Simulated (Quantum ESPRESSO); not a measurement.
## Fe3Ge: energy over the lowest, ferro ++++++ against volume, fitted and tested on a withheld row

System: Fe3Ge, 6 Fe and 2 Ge in the cell, space group P6_3/mmc. From the study “Fe3Ge: orders under volume”.

Method: PBE; plane waves with GBRV 1.5 PBE potentials (Quantum ESPRESSO 7.5). Settings shared by all rows: cutoff 544.23 eV, 6×6×6 k-mesh, fermi-dirac occupations, smearing width 0.05 eV.

Computed values, one withheld:

```csv
volume (factor),"energy over the lowest, ferro ++++++ (meV an atom)"
0.92,34.74
0.96,5.09
1,0.00
1.04,?
1.08,42.59
```

Choose a law, fit it, and give the withheld energy over the lowest, ferro ++++++ (volume = 1.04 factor).

**Law.** Energy against volume follows the Birch–Murnaghan form, which is a polynomial in the Eulerian strain: second order (which fixes B′ at 4), a parabola in t = (V/1)^(−2/3) − 1. In symbols, E = c0 + c1 t + c2 t², with energy over the lowest, ferro ++++++ in meV an atom.

**Fit.** Least squares on 4 rows gives c0 = -0.25457, c1 = -172.635 and c2 = 13696.2.

```csv
volume (factor),t,computed,fit,computed − fit
0.92,0.057162,34.74,34.629,0.111
0.96,0.027588,5.09,5.407,-0.317
1,0,0.00,-0.255,0.255
1.08,-0.050013,42.59,42.638,-0.048
```

The slope vanishes at t = 0.006302, so the minimum lies at V = 1 × (1 + t)^(−3/2) = 0.9906. That is the minimum of this magnetic state alone.

Shape and fractional positions are held, so this modulus can lie above that of a cell free to relax.

**Prediction.** At volume = 1.04 factor, t = -0.025808, so the law predicts 13.323 meV an atom. The computed value is 14.07 meV an atom, 0.747 above the prediction. The row lies between fitted rows, so this is an interpolation.

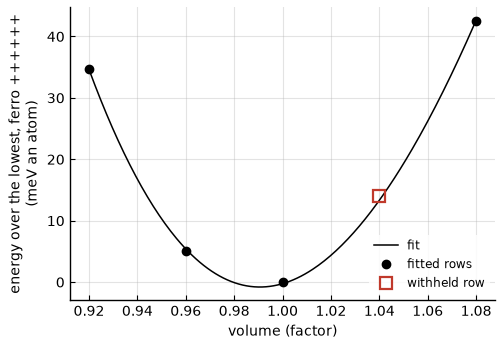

The rows, the fitted law and the withheld row.

Wall times in the study that this comes from, which may hold more runs than are used here (Quantum ESPRESSO's pw.x, SCF, Fe3Ge, 8 atoms, k-mesh 6×6×6, cutoff 544.2 eV), all on 4 MPI ranks of Arm Neoverse V1, shared host:

| level | runs | wall time |
| --- | --- | --- |
| PBE, spin-polarised | 10 | 87 s to 4.9 min each |
| PBE | 5 | 38 to 51 s each |

[Logs and program files are shortened in this print: banners, set-up blocks, solver, clock and traceback lines can be left out without a mark of their own.]

[Logs are printed without paths, hosts, clocks, repeated set-up lines and the standing remarks that a program may print on its own settings, such as how far it seeks lower states.]

[Hosts, paths, dates, database ids (printed as entryN), source tags and the programs' standing remarks are cut or masked in the printed files.]

[Where a cell is said to come from a database of computed structures, the database is the Materials Project.]
